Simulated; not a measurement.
# Cuts through the bands of ScCd(100) at fixed energy

A slab of ScCd (space group Pm3̄m) with (100) faces that both end in Sc, which leaves the slab with another make-up than the crystal, 5 atomic planes thick (a = 3.526 Å in the plane). Each panel shows, at one energy, how strongly the states near the surface fill the zone, whose edge is drawn. Taken from a PBEsol calculation by the program (a plane-wave cutoff of 420 eV and 10 × 10 × 1 k-points). Energies count from the Fermi level.

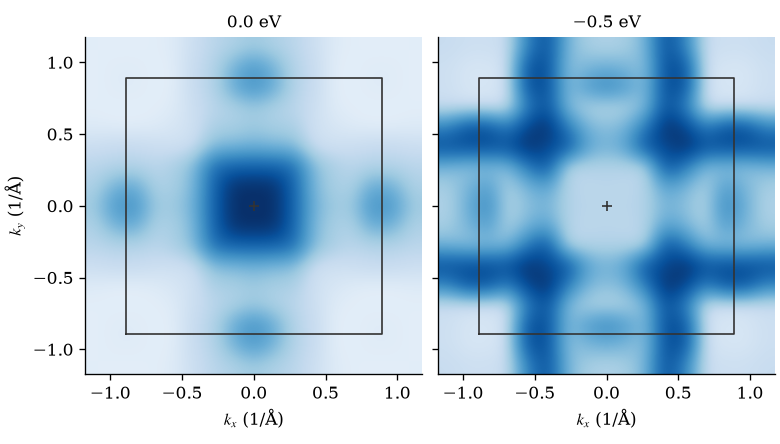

The weight is largest around Γ for 0.0 eV and 0.7 1/Å from Γ for −0.5 eV.

The maps come from a grid 0.14 1/Å apart, with levels 200 meV wide and colours smoothed between the points, so contours are blurred, and faint weight can be the tail of states at nearby energies. In so thin a slab bulk bands come out as separate lines too, which shift with the thickness. Dark means much weight, and each panel has its own colour scale. Whether ScCd takes this crystal structure at room conditions isn't tested here. Spin–orbit coupling is left out.

Measured cost of the runs behind these results (PBEsol, Sc3Cd2, 5 atoms, k-mesh 10×10×1, cutoff 420 eV), all on 4 threads of Arm Neoverse V2, shared host:

| run | wall time |
| --- | --- |
| SCF, states at listed k-points, fields at the nuclei and DOS | 8.9 s |
| SCF and states at listed k-points | 7.4 s |
